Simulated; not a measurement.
# Match the bands to the compounds

ZnS and CdS in one structure type (P6₃mc), both from an LDA calculation by the program. They differ in one element alone, Zn and Cd, which stand in one column of the periodic table. Each panel has its zero at its own valence-band top.

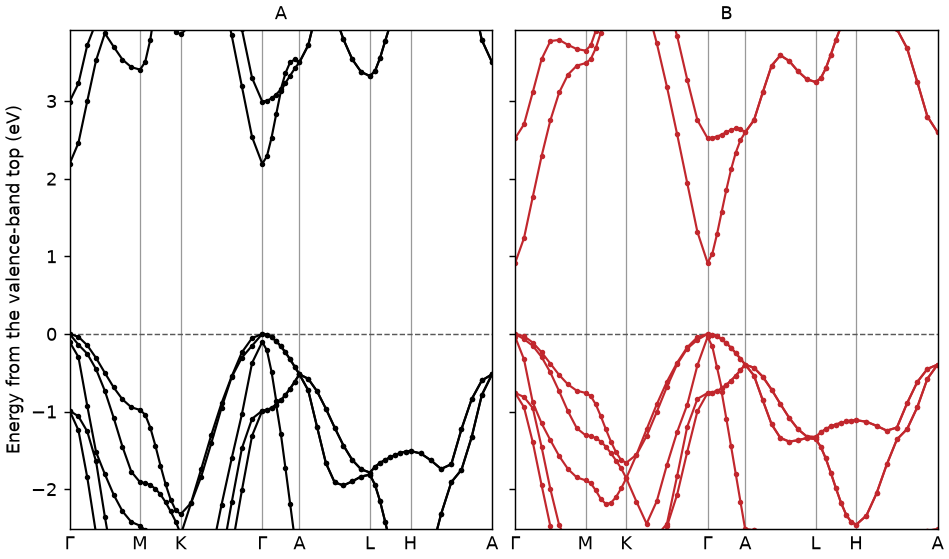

**Which panel shows which compound? The gap falls down the column in these runs.**

A is ZnS and B is CdS.

| compound | a (Å) | gap on the path (eV) | kind | valence top | conduction bottom |
| --- | --- | --- | --- | --- | --- |
| ZnS | 3.74 | 2.19 | direct | Γ | Γ |
| CdS | 4.15 | 0.92 | direct | Γ | Γ |

Both gaps are direct on this path. Spin–orbit coupling is left out, which matters most for the heaviest of them.

What the underlying runs cost (LDA, 4 atoms, cutoff 420 eV), on shared hosts:

| run | formula | k-mesh | dense mesh | hardware | wall time |
| --- | --- | --- | --- | --- | --- |
| cell relaxation | ZnS | 9×9×6 | – | 2 threads of Intel Xeon at 2.60GHz (Ice Lake) | 6.5 s |
| SCF, dense-mesh levels and bands, from a saved state | ZnS | 9×9×6 | 18×18×10 | 2 threads of Intel Xeon at 2.60GHz (Ice Lake) | 14 s |
| SCF | CdS | 9×9×4 | – | 2 threads of Intel Xeon Platinum 8488C (Sapphire Rapids) | 3.7 s |
| SCF, dense-mesh levels and bands, from a saved state | CdS | 9×9×4 | 18×18×10 | 2 threads of Intel Xeon Platinum 8488C (Sapphire Rapids) | 22 s |
